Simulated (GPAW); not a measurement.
# Energy loss in C at growing momentum

C, hexagonal, space group P6₃mc (No. 186), a = 2.470 Å and c = 6.790 Å. GPAW computed the loss function with RPBE in the random-phase approximation, with local fields, on 12 × 12 × 6 k-points and with Lorentzian lines of 0.20 eV full width. Each curve belongs to one momentum that the fast electron hands over, and is widened by a Gaussian of 0.8 eV, much as a spectrometer would do.

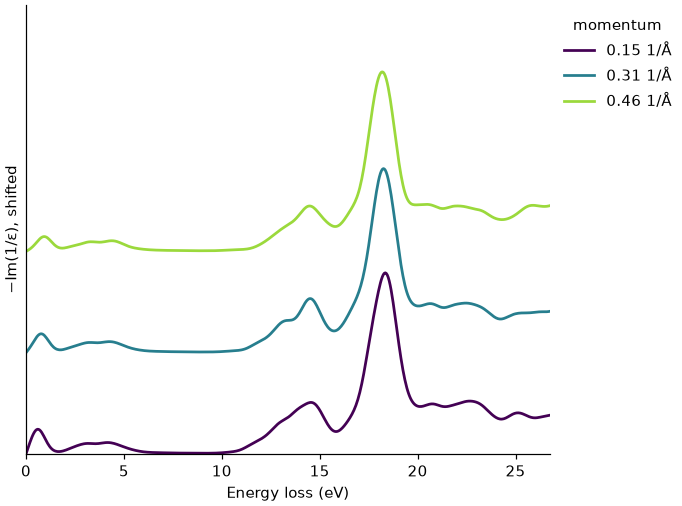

| momentum (1/Å) | highest point (eV) | its height |
| --- | --- | --- |
| 0.15 | 18.4 | 1.72 |
| 0.31 | 18.2 | 1.75 |
| 0.46 | 18.2 | 1.71 |

The highest point hardly moves, staying within 0.2 eV, while its height goes from 1.72 to 1.71. The momentum points along the main axis.

Small ripples in the curves can come from the mesh. The run says nothing on whether this crystal structure is the stable one.

Measured cost of this study's runs, whether or not they are used above (GPAW, RPBE, C, 4 atoms, cutoff 450 eV), all on 1 thread of Arm Neoverse V1, shared host:

| run | k-mesh | local-field cutoff | wall time |
| --- | --- | --- | --- |
| SCF | 10×10×4 | – | 12 s |
| states at fixed density | 12×12×6 | – | 49 s |
| loss spectrum | 12×12×6 | 50 eV | 16 s |

Each time is that of one step. Some steps read the files of earlier runs, which need not all be listed here.
